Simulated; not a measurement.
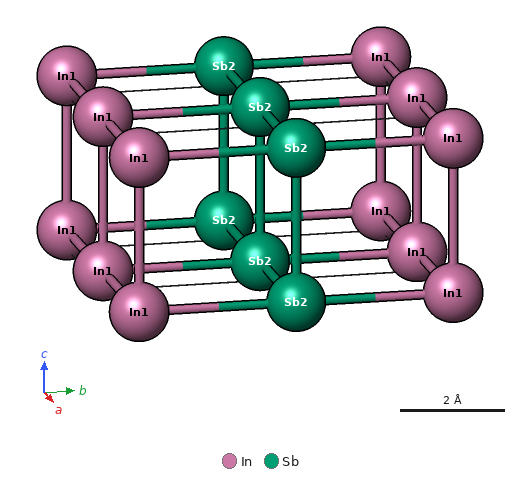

The input geometry (ball-and-stick view of the cell of the calculation, repeated 2 × 1 × 2, seen slightly off an axis; atoms are numbered from 1 in the order of the input).

**Single-point calculation, with input and output: InSb (charge −4)**

The run: single-point calculation of InSb (2 atoms in the cell, total charge −4). Method and program: DFT, PBE, plane waves, PAW, no spin polarisation.

The structure derives from a Materials Project entry. Some settings of this run were made unusual or wrong on purpose. Figures and captions count atoms from 1; the log counts them from 0 in places.

### The input
```yaml
crystal:
  lattice:
    - [3.0910243995, 0.0, 0.0]
    - [0.0, 6.2338261872, 0.0]
    - [0.0, 0.0, 3.090748864]
  atoms:
    - { symbol: In, position: [0.0, 0.0, 1.1245711321] }
    - { symbol: Sb, position: [0.0, 0.5, 0.1254288679] }
basis:
  ecutwfc: 420
kpoints:
  mp_grid: { grid: [14, 8, 14] }
hamiltonian:
  xc: pbe
scf:
  occupations: { method: gaussian, width: 0.1 }
  max_iter: 60
output:
  forces: true
  eigenvalues: true
  stress: true
total_charge: -4
```

Machine: 2 threads of Intel Xeon @ 2.70GHz, 189 GiB of memory available, shared host.

Run as:
```bash
dft run input.yaml --threads 2 --pin off --max-ram 5120MiB --backend cpu --events-out ev --progress --plain --runs-dir out
```

### Log
```
Engine: dft, x86_64-unknown-linux-gnu
Pseudopotentials: kind: paw
Pseudopotential: In, paw, valence charge 13, recommended cutoff 420 eV (normal), In.paw
Pseudopotential: Sb, paw, valence charge 15, recommended cutoff 420 eV (normal), Sb.paw
Functional definition: PBE
  parameter kappa = 0.804
  parameter beta = 0.06672455060314922
  exchange = pbe_x(kappa = kappa, mu = beta*pi^2/3)
  correlation = pbe_c(beta = beta)
Crystal: 2 atoms, lattice volume = 59.555 Å³
Basis set: ecut = 420 eV, 1181 PW (Γ), exchange–correlation on 48×90×48 points (8 copies of the dense FFT grid, shifted against one another)
Bands: 20, of which v1, the nominal top of the filled ones, is band 16 counted from 1 (15 counted from 0)
Symmetry: 4 space group operations
Space group: Pmm2 (ITA 25), of the structure as read, at distance tolerance 3.9e-5 Å
k-points: 320 of 1568 (time reversal used)
Non-local potential: In, projectors of the file, l = 0: 2, l = 1: 2, l = 2: 2, l = 3: 2
Non-local potential: Sb, projectors of the file, l = 0: 2, l = 1: 2, l = 2: 2, l = 3: 2
PAW form: soft (Blöchl's): semilocal exchange-correlation on the pseudo side does not see the compensation charge
PAW one-centre angular grid: In, 590 points (default); XC on 64 Gauss nodes
PAW one-centre angular grid: Sb, 590 points (default); XC on 64 Gauss nodes
Initial density: superposition of atomic densities (neutral atoms scaled as one to the charged cell's electrons: chi_scale 0, normalization atom), corrected by the library's trained network
Initial wavefunctions: pseudopotential atomic-orbital guess
Functional: x = pbe(κ = 0.804, μ = 0.2195149727645171), c = pbe(β = 0.06672455060314922)
SCF iter   1: F=—  HF=-12083.939470 eV  |F-HF|=—  |Δ(HF+E_count)|=         —  Δρ=4.41e-1  dr2=1.18e2  ethr=1.77e-3  ⟨swp⟩=6.4  Hψ=32927  notcnv=0
preconditioner: auto → Kerker (q_TF=auto, 2.460 Å⁻¹)  [metal: Δε(μ)=0.023 eV  Ē_g=12.014 eV  σ=0.100 eV  W_gap=0.13  n_scr=16 (ndim 8)  ℏωp=27.2 eV  f_vac=0.000  D(μ)=1.28/eV (n_scr^D=2)]
SCF iter   2: F=—  HF=-12046.061053 eV  |F-HF|=—  |Δ(HF+E_count)|=    3.79e1  Δρ=1.28e-1  dr2=1.68e1  ethr=1.77e-3  ⟨swp⟩=4.0  Hψ=25548  notcnv=0  defer=84
SCF iter   3: F=—  HF=-12040.822615 eV  |F-HF|=—  |Δ(HF+E_count)|=    5.24e0  Δρ=4.95e-2  dr2=3.14e0  ethr=1.77e-3  ⟨swp⟩=4.2  Hψ=17487  notcnv=0  defer=88
SCF iter   4: F=—  HF=-12039.709387 eV  |F-HF|=—  |Δ(HF+E_count)|=    1.11e0  Δρ=9.11e-3  dr2=3.47e-2  ethr=1.77e-3  ⟨swp⟩=4.0  Hψ=17133  notcnv=0  defer=71
SCF iter   5: F=—  HF=-12039.702224 eV  |F-HF|=—  |Δ(HF+E_count)|=   7.16e-3  Δρ=1.90e-3  dr2=3.65e-3  ethr=1.08e-4  ⟨swp⟩=2.4  Hψ=10980  notcnv=0  defer=70
SCF iter   6: F=—  HF=-12039.701546 eV  |F-HF|=—  |Δ(HF+E_count)|=   6.78e-4  Δρ=7.58e-4  dr2=5.16e-4  ethr=1.14e-5  ⟨swp⟩=2.9  Hψ=11736  notcnv=0  defer=70
SCF iter   7: F=—  HF=-12039.701382 eV  |F-HF|=—  |Δ(HF+E_count)|=   1.64e-4  Δρ=2.09e-4  dr2=2.73e-5  ethr=1.61e-6  ⟨swp⟩=2.3  Hψ=11171  notcnv=0  defer=70
SCF iter   8: F=—  HF=-12039.701382 eV  |F-HF|=—  |Δ(HF+E_count)|=   6.33e-7  Δρ=3.95e-5  dr2=1.30e-6  ethr=8.53e-8  ⟨swp⟩=2.0  Hψ=9719  notcnv=0  defer=70
SCF iter   9: F=-12039.701382 eV  HF=-12039.701382 eV  |F-HF|=2.28e-8  |Δ(HF+E_count)|=   1.34e-7  Δρ=9.33e-6  dr2=4.17e-8  ethr=3.13e-10  ⟨swp⟩=8.7  Hψ=36861  notcnv=0
SCF 1 converged in 9 iterations: F = -12039.701382 eV  dr2 = 4.17e-8
  greatest PAW one-centre occupation: 0.997 electrons in one spin orbital (limit 2), on the Sb atom at site 1 (counted from 0), in its partial waves of l = 2
```

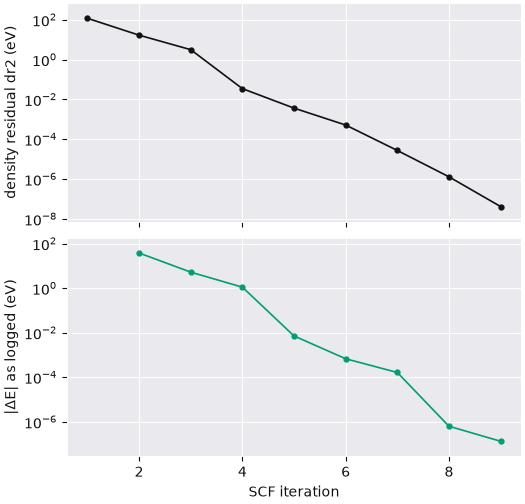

Convergence of the self-consistent field: density residual dr2 and size of the energy change against the SCF iteration. The residual falls at every step.

```
SCF converged after 9 iterations
Free energy (F): -12039.701382 eV
Harris-Foulkes:  -12039.701382 eV  (|F-HF|=2.28e-8)
Internal energy: -12039.693567 eV  (E = F + TS)
E sigma→0 (E₀):  -12039.697474 eV
Entropy (-TS):   -0.007814 eV (-3.907 meV/atom)
Fermi energy:    11.997642 eV
--- Per-component energies (eV) ---
  E_band       = -177.212617
  E_kinetic    = 502.355936
  E_local      = -2763.164359  (includes V_loc(G=0)·N_el)
  E_nonlocal   = 738.714329
  E_hartree    = 1194.209767
  E_xc         = -393.996207
  E_vxc        = -247.869737  (∫ρ·V_xc dr)
  E_paw        = -8730.850291  (= ΣΔE_a)
  E_vpaw       = -795.659261  (= ΣTr[D̂ρ^β])
  E_aug_tail   = 0.000024  (compensation charges beyond the density's cutoff)
  E_ewald      = -2586.962768
  E_smearing   = -0.007814  (= −TS)
  E_closure    = -0.000000  (closes the sum)
  E_deformation_potential = -57.802767  (in the stress; not in F)
  Σ components = -12039.701382   (vs F -12039.701382, Δ=0.00e0)
--- Forces (eV/Å), atoms counted from 1 ---
  atom   1  In     0.00000000     0.00000000    -0.00077231
  atom   2  Sb     0.00000000     0.00000000     0.00077235
  max |Σ_I F_I| component: 4.50e-8 eV/Å
--- Stress (GPa, compression-positive) ---
        6.459464       0.000000       0.000000
        0.000000       3.543393       0.000000
        0.000000       0.000000       6.450245
  P = ⅓ Tr σ = 5.4844 GPa (54.844 kbar)
--- Band table (eV; the first three rows and the last of 320) ---
  k-point 0: bands = ["-19.6050", "-19.5179", "-19.4359", "-19.4359", "-19.4075", "-5.7991", "-5.6477", "-5.2704", "-5.2704", "-5.1413", "-2.9490", "1.5928", "3.5014", "12.6223", "12.6250", "13.3257", "16.2731", "16.6393", "17.0396", "17.0421"]
  k-point 1: bands = ["-19.5987", "-19.5152", "-19.4388", "-19.4356", "-19.4101", "-5.7814", "-5.6363", "-5.2838", "-5.2693", "-5.1509", "-2.8707", "1.6714", "3.5837", "11.6268", "12.7025", "13.4098", "15.9740", "16.5457", "16.9274", "17.1425"]
  k-point 2: bands = ["-19.5831", "-19.5055", "-19.4469", "-19.4350", "-19.4171", "-5.7415", "-5.5949", "-5.3210", "-5.2663", "-5.1777", "-2.6364", "1.9094", "3.8260", "9.8528", "12.9379", "13.6480", "14.1786", "16.4163", "16.7600", "17.1323"]
  k-point 319: bands = ["-19.5214", "-19.4871", "-19.4870", "-19.4187", "-19.3338", "-5.6313", "-5.4868", "-5.4867", "-5.2870", "-4.9225", "2.7737", "5.8353", "5.8365", "6.9338", "8.4367", "8.4375", "10.7629", "12.1278", "13.2967", "14.3648"]
```

### Outcome

| quantity | value |
| --- | --- |
| outcome | converged |
| space group (tolerance 0.01 Å) | P4/mmm (123) |
| electrons treated | 32 |
| free energy | −12039.7014 eV |
| Fermi energy | 11.998 eV |
| gap on the k-point mesh | none (metallic) |
| pressure | 5.48 GPa |
| largest force (length of the vector) | 0.001 eV/Å |
| wall time | 29 s (CPU time 57 s) |
| peak memory | 0.67 GiB |

### What went wrong

The input was spoiled on purpose: a charge that the system can't hold (`total_charge`). The cell cannot bind or give up so many electrons; the background charge dominates. The program still converged, but the numbers can't be taken as results for the intended system.
